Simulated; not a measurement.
**AlN under uniaxial strain along [110]**

How do the gap, the valleys and the masses of AlN change under stress along [110]? The cell was relaxed beforehand at this level; its volume lies 2.4 % under that of the starting entry.

Program: an electronic-structure code. Level of theory: DFT r2SCAN, scalar-relativistic, plane waves, PAW; PAW set soft_1. Results are calculated unless marked as measured.

**1. Set-up**

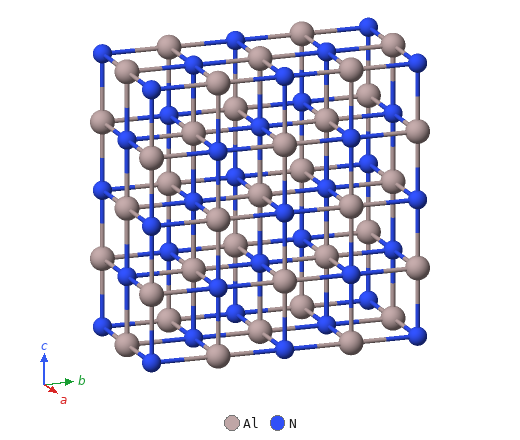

Start, viewed slightly off an axis; aluminium light grey, nitrogen blue. 1×2×2 cells are drawn. This picture shows the conventional cell, with its axes. Some periodic images of atoms are drawn too.

**2. Tighter thresholds**

The runs that follow take small differences, which need a base closer to rest than an ordinary relaxation gives.

input.yaml

```yaml
crystal:
  lattice:
    - [0.0, 2.0182883827, 2.0182883827]
    - [2.0182883827, 0.0, 2.0182883827]
    - [2.0182883827, 2.0182883827, 0.0]
  atoms:
    - { symbol: Al, position: [0.5, 0.5, 0.5] }
    - { symbol: "N", position: [0.0, 0.0, 0.0] }
kpoints:
  mp_grid: { grid: [8, 8, 8] }
hamiltonian:
  xc: r2scan
  pseudopotentials: { kind: paw, paw: { folder: soft_1 } }
scf:
  occupations: { method: fixed }
output:
  forces: true
  stress: true
  eigenvalues: true
basis:
  ecutwfc: 600.0
relax:
  adjacent_minimum: "off"
  f_tol: 0.001
  max_steps: 60
  cell: { stress_tol: 0.01 }
```

Run with:

```
> dft run input.yaml --threads 4 --pin off --max-ram 9216MiB --backend cpu --events-out ev --progress --plain --runs-dir out
```

Numbers of over 12 decimals in the logs are rounded to 6 here.

Log:

```text
Engine: dft, aarch64-unknown-linux-gnu
Pseudopotentials: kind: paw
Pseudopotential: Al, paw, valence charge 3, recommended cutoff 500 eV (meta_gga), soft_1/Al.paw
Pseudopotential: N, paw, valence charge 5, recommended cutoff 500 eV (meta_gga), soft_1/N.paw
Functional definition: r2SCAN
  parameter k0 = 0.174
  parameter k1 = 0.065
  parameter a1 = 4.9479
[...]
--- Relaxed structure (1 steps of the walk, 1 accepted, 1 SCFs on fresh bases) ---
  F+E_penalty+E_count = -928.15714929 eV   max|allowed force component| = 2.169e-30 eV/Å   (the final SCF, on the basis selected at the relaxed cell)
  cell:  # Å, volume = 16.4429 Å³
    - [0.0, 2.0182883827, 2.0182883827]
    - [2.0182883827, 0.0, 2.0182883827]
    - [2.0182883827, 2.0182883827, 0.0]
  atoms:
    - { symbol: Al, position: [0.500000, 0.500000, 0.500000] }
    - { symbol: N, position: [0.0, 0.0, 0.0] }
[key lines of the parts left out:]
SCF converged after 4 iterations
Free energy (F): -928.157149 eV
Fermi energy:    11.098577 eV
P = ⅓ Tr σ = -0.0099 GPa (-0.099 kbar)
```

Elapsed: 0.73 s, on 4 threads of Arm Neoverse V2, shared host; peak memory 0.27 GiB.

Little changed from the start: no atom moved by 0.005 Å and no cell edge by 0.1 %.

Numbers from this step:

- free energy: -928.1571 eV
- pressure: -0.009908 GPa
- energy per atom: -464.0786 eV
- volume per atom: 8.221 Å³/atom
- VBM k: 0, 0, 0
- CBM k: 0, -0.5, -0.5
- gap on the ground-state mesh: 5.524 eV
- direct gap on the ground-state mesh: 6.535 eV

**3. Cell, strain +0 %**

A single point: the atoms stay put, and the electrons are solved self-consistently.

The unstrained member of the series.

input.yaml: that of step 2 with these lines changed.

```diff
@@ -14,3 +14,3 @@
 scf:
-  occupations: { method: fixed }
+  occupations: { method: gaussian, width: 0.02 }
 output:
@@ -21,6 +21 @@
   ecutwfc: 600.0
-relax:
-  adjacent_minimum: "off"
-  f_tol: 0.001
-  max_steps: 60
-  cell: { stress_tol: 0.01 }
```

Log:

```text
[...]
Crystal: 2 atoms, lattice volume = 16.443 Å³
Basis set: ecut = 600 eV, 537 PW (Γ), exchange–correlation on 96×96×96 points (64 copies of the dense FFT grid, shifted against one another)
Bands: 8, of which v1, the nominal top of the filled ones, is band 4 counted from 1 (3 counted from 0)
Symmetry: 48 space group operations
[...]
k-points: 29 of 512
[...]
Free energy (F): -928.157149 eV
[...]
Internal energy: -928.157149 eV  (E = F + TS)
E sigma→0 (E₀):  -928.157149 eV
Fermi energy:    13.860780 eV
[...]
--- Stress (GPa, compression-positive) ---
       -0.009773       0.000000      -0.000000
        0.000000      -0.009773       0.000000
       -0.000000      -0.000000      -0.009773
  P = ⅓ Tr σ = -0.0098 GPa (-0.098 kbar)
--- Band table (eV; the first three rows and the last of 29) ---
[...]
[key lines of the parts left out:]
SCF converged after 7 iterations
```

It took 0.43 s on 4 threads; peak memory 0.25 GiB; 1.2 s of CPU time.

The pressure is -0.01 GPa.

The run ends at a pressure of -0.01 GPa.

**4. Band edges, strain +0 %**

Central differences along 13 directions give the curvature at each extremum. Two step lengths are used, which the caption names.

input.yaml, the sections that differ from step 3:

```yaml
scf:
  occupations: { method: gaussian, width: 0.01 }
  n_extra_bands: 8
output:
  eigenvalues: true
  eigenstates:
    kpoints:
      - [0.0, -0.5, -0.5]
      - [0.0, -0.497430235, -0.497430235]
      - [0.002569765, -0.5, -0.497430235]
      - [0.002569765, -0.497430235, -0.5]
      - [0.001817098, -0.498182902, -0.496365804]
      - [-0.001817098, -0.498182902, -0.5]
      - [0.001817098, -0.496365804, -0.498182902]
      - [-0.001817098, -0.5, -0.498182902]
      [... 98 more points cut here ...]
checkpoint:
  read: start.run
  write: ck
  compress: false
  write_wavefunctions: false
  write_every: 100000
# crystal, kpoints, hamiltonian, basis: as in step 3
```

Log:

```text
[...]
Crystal: 2 atoms, lattice volume = 16.443 Å³
Basis set: ecut = 600 eV, 537 PW (Γ), exchange–correlation on 96×96×96 points (64 copies of the dense FFT grid, shifted against one another)
Bands: 12, of which v1, the nominal top of the filled ones, is band 4 counted from 1 (3 counted from 0)
Symmetry: 48 space group operations
[...]
k-points: 29 of 512
[...]
Fermi energy:    13.860764 eV
[...]
--- Band table (eV; the first three rows and the last of 29) ---
  k-point 0: bands = [-7.3332, 11.0986, 11.0986, 11.0986, 17.6335, 24.0189, 24.0189, 24.0189, ... 4 higher]
  k-point 1: bands = [-7.0085, 9.5737, 10.9003, 10.9003, 18.5081, 22.9704, 24.4830, 24.4830, ... 4 higher]
  k-point 2: bands = [-6.0897, 6.6484, 10.4687, 10.4687, 18.8240, 23.3016, 24.3565, 24.3565, ... 4 higher]
  k-point 28: bands = [-2.9649, 5.2584, 5.2584, 7.1419, 20.1979, 22.7978, 22.7978, 24.4659, ... 4 higher]
[key lines of the parts left out:]
SCF converged after 2 iterations
Free energy (F): -928.157149 eV
```

It took 0.61 s on 4 threads; peak memory 0.23 GiB.

Principal masses from central differences at 0.008 and 0.03 1/Å; none where several bands meet, where no mass tensor could be fitted or where the gap at the point is too small for a parabola. Band extrema:

```tsv
band	point	k1	k2	k3	valleys in the zone	degeneracy	E - E_VBM (eV)	direct gap there (eV)	m1 (m_e)	m2 (m_e)	m3 (m_e)	DOS mass of one valley (m_e)	conductivity mass (m_e)	non-parabolicity (1/eV)
conduction	X	0	-0.5	-0.5	3	1	5.524	8.429	0.346	0.346	0.598	0.415	0.403	-
valence	Γ	0	0	0	1	3	0	6.535	-	-	-	-	-	-
```

The gap is 5.524 eV. Spin–orbit coupling, left out, would remix the top valence bands.

**5. Cell, strain -0.5 %**

The strain along the axis is imposed. The two axes across it are adjusted in a few runs until their stresses vanish, with the ions relaxed where symmetry leaves them free; the last run is shown.

The cell differs from the one that the last finished run ended in (c 2.854 → 2.840 Å; other edges change by under 0.2 %).

input.yaml, the sections that differ from step 4:

```yaml
crystal:
  lattice:
    - [-0.0043418493, 2.0125387901, 2.0226847195]
    - [2.0125387901, -0.0043418493, 2.0226847195]
    - [2.0081969408, 2.0081969408, 0.0]
  atoms:
    - { symbol: Al, position: [0.5, 0.5, 0.5] }
    - { symbol: "N", position: [0.0, 0.0, 0.0] }
scf:
  occupations: { method: gaussian, width: 0.02 }
output:
  forces: true
  stress: true
  eigenvalues: true
# kpoints, hamiltonian, basis: as in step 4
# checkpoint: removed
```

Log:

```text
[...]
Crystal: 2 atoms, lattice volume = 16.385 Å³
Basis set: ecut = 600 eV, 537 PW (Γ), exchange–correlation on 96×96×96 points (64 copies of the dense FFT grid, shifted against one another)
Bands: 8, of which v1, the nominal top of the filled ones, is band 4 counted from 1 (3 counted from 0)
Symmetry: 8 space group operations
[...]
k-points: 95 of 512
[...]
Free energy (F): -928.156403 eV
[...]
Internal energy: -928.156403 eV  (E = F + TS)
E sigma→0 (E₀):  -928.156403 eV
Fermi energy:    13.933331 eV
[...]
--- Stress (GPa, compression-positive) ---
        1.478180       1.482116       0.000000
        1.482116       1.478180       0.000000
        0.000000       0.000000       0.003625
  P = ⅓ Tr σ = 0.9867 GPa (9.867 kbar)
--- Band table (eV; the first three rows and the last of 95) ---
[...]
[key lines of the parts left out:]
SCF converged after 7 iterations
```

Elapsed: 0.75 s, on 4 threads; peak memory 0.27 GiB; 2.5 s of CPU time.

With a free strain of -0.07 % and +0.22 %, built into this cell, the stress on the free axes is gone.

**6. Band edges, strain -0.5 %**

input.yaml, the sections that differ from step 5:

```yaml
scf:
  occupations: { method: gaussian, width: 0.01 }
  n_extra_bands: 8
output:
  eigenvalues: true
  eigenstates:
    kpoints:
      - [0.0, 0.5, 0.5]
      - [-5.528e-06, 0.502562444, 0.502556916]
      - [0.002562444, 0.499994472, 0.502556916]
      - [0.002575362, 0.502575362, 0.5]
      - [0.001808012, 0.501808012, 0.503616025]
      - [-0.001815831, 0.501815831, 0.5]
      - [0.001817147, 0.503632978, 0.501808012]
      - [-0.001824965, 0.499990865, 0.501808012]
      [... 151 more points cut here ...]
checkpoint:
  read: start.run
  write: ck
  compress: false
  write_wavefunctions: false
  write_every: 100000
# crystal, kpoints, hamiltonian, basis: as in step 5
```

Log:

```text
[...]
Crystal: 2 atoms, lattice volume = 16.385 Å³
Basis set: ecut = 600 eV, 537 PW (Γ), exchange–correlation on 96×96×96 points (64 copies of the dense FFT grid, shifted against one another)
Bands: 12, of which v1, the nominal top of the filled ones, is band 4 counted from 1 (3 counted from 0)
Symmetry: 8 space group operations
[...]
k-points: 95 of 512
[...]
Fermi energy:    13.933334 eV
[...]
--- Band table (eV; the first three rows and the last of 95) ---
  k-point 0: bands = [-7.3154, 11.1053, 11.1677, 11.1732, 17.7354, 24.0345, 24.0371, 24.1736, ... 4 higher]
  k-point 1: bands = [-6.9886, 9.6456, 10.9099, 10.9656, 18.5971, 23.0642, 24.5133, 24.5373, ... 4 higher]
  k-point 2: bands = [-6.0634, 6.7132, 10.4845, 10.5186, 18.8822, 23.4096, 24.3660, 24.4406, ... 4 higher]
  k-point 94: bands = [-3.1059, 3.5426, 8.2140, 8.3074, 16.7290, 17.1796, 26.6027, 30.0213, ... 4 higher]
[key lines of the parts left out:]
SCF converged after 2 iterations
Free energy (F): -928.156403 eV
```

It took 1 s on 4 threads; peak memory 0.26 GiB.

Principal masses from central differences at 0.008 and 0.03 1/Å; none where several bands meet, where no mass tensor could be fitted or where the gap at the point is too small for a parabola; none for the valence maximum, since another band lies close below it and the curvature changes within a few kT or between the two step lengths. Band extrema:

```tsv
band	point	k1	k2	k3	valleys in the zone	degeneracy	E - E_VBM (eV)	direct gap there (eV)	m1 (m_e)	m2 (m_e)	m3 (m_e)	DOS mass of one valley (m_e)	conductivity mass (m_e)	non-parabolicity (1/eV)
conduction	X	0	0.5	0.5	2	1	5.52	8.438	0.34	0.341	0.569	0.404	0.393	-
conduction	X	0.5	0.5	0	1	1	5.556	8.421	0.263	0.466	0.584	0.415	0.392	-
valence	Γ	0	0	0	1	1	0	6.562	-	-	-	-	-	-
```

The gap is 5.520 eV, -4 meV against the first member of the series.

**7. Cell, strain +0.5 %**

The cell differs from the one that the last finished run ended in (c 2.840 → 2.869 Å, α 60.2 → 59.8°, β 60.2 → 59.8°; other edges change by under 0.2 %).

input.yaml, the sections that differ from step 6:

```yaml
crystal:
  lattice:
    - [0.0043418493, 2.0240379753, 2.0138920459]
    - [2.0240379753, 0.0043418493, 2.0138920459]
    - [2.0283798246, 2.0283798246, 0.0]
  atoms:
    - { symbol: Al, position: [0.5, 0.5, 0.5] }
    - { symbol: "N", position: [0.0, 0.0, 0.0] }
scf:
  occupations: { method: gaussian, width: 0.02 }
output:
  forces: true
  stress: true
  eigenvalues: true
# kpoints, hamiltonian, basis: as in step 6
# checkpoint: removed
```

Log:

```text
[...]
Crystal: 2 atoms, lattice volume = 16.501 Å³
Basis set: ecut = 600 eV, 537 PW (Γ), exchange–correlation on 96×96×96 points (64 copies of the dense FFT grid, shifted against one another)
Bands: 8, of which v1, the nominal top of the filled ones, is band 4 counted from 1 (3 counted from 0)
Symmetry: 8 space group operations
[...]
k-points: 95 of 512
[...]
Free energy (F): -928.156416 eV
[...]
Internal energy: -928.156416 eV  (E = F + TS)
E sigma→0 (E₀):  -928.156416 eV
Fermi energy:    13.793852 eV
[...]
--- Stress (GPa, compression-positive) ---
       -1.428084      -1.435430      -0.000000
       -1.435430      -1.428084      -0.000000
       -0.000000      -0.000000      -0.011485
  P = ⅓ Tr σ = -0.9559 GPa (-9.559 kbar)
--- Band table (eV; the first three rows and the last of 95) ---
[...]
[key lines of the parts left out:]
SCF converged after 7 iterations
```

Elapsed: 0.73 s, on 4 threads; peak memory 0.3 GiB.

With a free strain of +0.07 % and -0.22 %, built into this cell, the stress on the free axes is gone.

**8. Band edges, strain +0.5 %**

input.yaml, the sections that differ from step 7:

```yaml
scf:
  occupations: { method: gaussian, width: 0.01 }
  n_extra_bands: 8
output:
  eigenvalues: true
  eigenstates:
    kpoints:
      - [0.0, 0.5, 0.5]
      - [5.528e-06, 0.502577085, 0.502582613]
      - [0.002577085, 0.500005528, 0.502582613]
      - [0.002564167, 0.502564167, 0.5]
      - [0.001826183, 0.501826183, 0.503652367]
      - [-0.001818365, 0.501818365, 0.5]
      - [0.001817049, 0.503635414, 0.501826183]
      - [-0.001809231, 0.500009135, 0.501826183]
      [... 151 more points cut here ...]
checkpoint:
  read: start.run
  write: ck
  compress: false
  write_wavefunctions: false
  write_every: 100000
# crystal, kpoints, hamiltonian, basis: as in step 7
```

Log:

```text
[...]
Crystal: 2 atoms, lattice volume = 16.501 Å³
Basis set: ecut = 600 eV, 537 PW (Γ), exchange–correlation on 96×96×96 points (64 copies of the dense FFT grid, shifted against one another)
Bands: 12, of which v1, the nominal top of the filled ones, is band 4 counted from 1 (3 counted from 0)
Symmetry: 8 space group operations
[...]
k-points: 95 of 512
[...]
Fermi energy:    13.793840 eV
[...]
--- Band table (eV; the first three rows and the last of 95) ---
  k-point 0: bands = [-7.3508, 11.0237, 11.0312, 11.0917, 17.5300, 23.8674, 24.0011, 24.0060, ... 4 higher]
  k-point 1: bands = [-7.0283, 9.5028, 10.8354, 10.8905, 18.4172, 22.8779, 24.4308, 24.4526, ... 4 higher]
  k-point 2: bands = [-6.1157, 6.5844, 10.4191, 10.4529, 18.7653, 23.1935, 24.2728, 24.3474, ... 4 higher]
  k-point 94: bands = [-3.1234, 3.5202, 8.0823, 8.1742, 16.4960, 17.0241, 26.4987, 29.7316, ... 4 higher]
[key lines of the parts left out:]
SCF converged after 2 iterations
Free energy (F): -928.156416 eV
```

Elapsed: 1 s, on 4 threads; peak memory 0.27 GiB; 3.5 s of CPU time.

Principal masses from central differences at 0.008 and 0.03 1/Å; none where several bands meet, where no mass tensor could be fitted or where the gap at the point is too small for a parabola. Band extrema:

```tsv
band	point	k1	k2	k3	valleys in the zone	degeneracy	E - E_VBM (eV)	direct gap there (eV)	m1 (m_e)	m2 (m_e)	m3 (m_e)	DOS mass of one valley (m_e)	conductivity mass (m_e)	non-parabolicity (1/eV)
conduction	X	0	0.5	0.5	2	1	5.462	8.354	0.338	0.339	0.572	0.403	0.392	-
conduction	X	0.5	0.5	0	1	1	5.404	8.322	0.274	0.44	0.57	0.409	0.39	-
valence	Γ	0	0	0	1	1	0	6.438	0.255	0.955	5.24	1.08	0.581	-
```

The gap is 5.404 eV, -120 meV against the first member of the series.

**9. Cell, strain -1 %**

The cell differs from the one that the last finished run ended in (c 2.869 → 2.826 Å, α 59.8 → 60.3°, β 59.8 → 60.3°; other edges change by under 0.2 %).

input.yaml, the sections that differ from step 8:

```yaml
crystal:
  lattice:
    - [-0.0087075313, 2.0068130302, 2.0271837749]
    - [2.0068130302, -0.0087075313, 2.0271837749]
    - [1.9981054989, 1.9981054989, 0.0]
  atoms:
    - { symbol: Al, position: [0.5, 0.5, 0.5] }
    - { symbol: "N", position: [0.0, 0.0, 0.0] }
scf:
  occupations: { method: gaussian, width: 0.02 }
output:
  forces: true
  stress: true
  eigenvalues: true
# kpoints, hamiltonian, basis: as in step 8
# checkpoint: removed
```

Log:

```text
[...]
Crystal: 2 atoms, lattice volume = 16.328 Å³
Basis set: ecut = 600 eV, 537 PW (Γ), exchange–correlation on 96×96×96 points (64 copies of the dense FFT grid, shifted against one another)
Bands: 8, of which v1, the nominal top of the filled ones, is band 4 counted from 1 (3 counted from 0)
Symmetry: 8 space group operations
[...]
k-points: 95 of 512
[...]
Free energy (F): -928.154094 eV
[...]
Internal energy: -928.154094 eV  (E = F + TS)
E sigma→0 (E₀):  -928.154094 eV
Fermi energy:    14.005096 eV
[...]
--- Stress (GPa, compression-positive) ---
        3.019672       3.019679       0.000000
        3.019679       3.019672       0.000000
        0.000000       0.000000      -0.000025
  P = ⅓ Tr σ = 2.0131 GPa (20.131 kbar)
--- Band table (eV; the first three rows and the last of 95) ---
[...]
[key lines of the parts left out:]
SCF converged after 7 iterations
```

It took 0.75 s on 4 threads; peak memory 0.28 GiB.

With a free strain of -0.14 % and +0.44 %, built into this cell, the stress on the free axes is gone.

**10. Band edges, strain -1 %**

input.yaml, the sections that differ from step 9:

```yaml
scf:
  occupations: { method: gaussian, width: 0.01 }
  n_extra_bands: 8
output:
  eigenvalues: true
  eigenstates:
    kpoints:
      - [0.0, 0.5, 0.5]
      - [-1.1087e-05, 0.502555154, 0.502544067]
      - [0.002555154, 0.499988913, 0.502544067]
      - [0.002581091, 0.502581091, 0.5]
      - [0.001798927, 0.501798927, 0.503597854]
      - [-0.001814606, 0.501814606, 0.5]
      - [0.001817267, 0.503631873, 0.501798927]
      - [-0.001832946, 0.49998166, 0.501798927]
      [... 151 more points cut here ...]
checkpoint:
  read: start.run
  write: ck
  compress: false
  write_wavefunctions: false
  write_every: 100000
# crystal, kpoints, hamiltonian, basis: as in step 9
```

Log:

```text
[...]
Crystal: 2 atoms, lattice volume = 16.328 Å³
Basis set: ecut = 600 eV, 537 PW (Γ), exchange–correlation on 96×96×96 points (64 copies of the dense FFT grid, shifted against one another)
Bands: 12, of which v1, the nominal top of the filled ones, is band 4 counted from 1 (3 counted from 0)
Symmetry: 8 space group operations
[...]
k-points: 95 of 512
[...]
Fermi energy:    14.005097 eV
[...]
--- Band table (eV; the first three rows and the last of 95) ---
  k-point 0: bands = [-7.2980, 11.1105, 11.2377, 11.2468, 17.8336, 24.0510, 24.0542, 24.3308, ... 4 higher]
  k-point 1: bands = [-6.9690, 9.7177, 10.9181, 11.0304, 18.6819, 23.1583, 24.5419, 24.5920, ... 4 higher]
  k-point 2: bands = [-6.0372, 6.7783, 10.4991, 10.5678, 18.9379, 23.5156, 24.3737, 24.5237, ... 4 higher]
  k-point 94: bands = [-3.0987, 3.5535, 8.2331, 8.4221, 16.8086, 17.2974, 26.6532, 30.1455, ... 4 higher]
[key lines of the parts left out:]
SCF converged after 2 iterations
Free energy (F): -928.154094 eV
```

Elapsed: 1 s, on 4 threads; peak memory 0.26 GiB.

Principal masses from central differences at 0.008 and 0.03 1/Å; none where several bands meet, where no mass tensor could be fitted or where the gap at the point is too small for a parabola; none for the valence maximum, since another band lies close below it and the curvature changes within a few kT or between the two step lengths. Band extrema:

```tsv
band	point	k1	k2	k3	valleys in the zone	degeneracy	E - E_VBM (eV)	direct gap there (eV)	m1 (m_e)	m2 (m_e)	m3 (m_e)	DOS mass of one valley (m_e)	conductivity mass (m_e)	non-parabolicity (1/eV)
conduction	X	0	0.5	0.5	2	1	5.517	8.446	0.34	0.343	0.567	0.405	0.394	-
conduction	X	0.5	0.5	0	1	1	5.562	8.386	0.217	0.608	0.668	0.445	0.387	-
valence	Γ	0	0	0	1	1	0	6.587	-	-	-	-	-	-
```

The gap is 5.517 eV, -8 meV against the first member of the series.

(Continued in part 2 of 3.)

[Launcher and loader lines and one remark on files are left out of these logs.]

[Logs are printed without paths, hosts, clocks, repeated set-up lines and the standing remarks that a program may print on its own settings, such as how far it seeks lower states.]

[Hosts, paths, dates, database ids (printed as entryN), source tags and the programs' standing remarks are cut or masked in the printed files.]
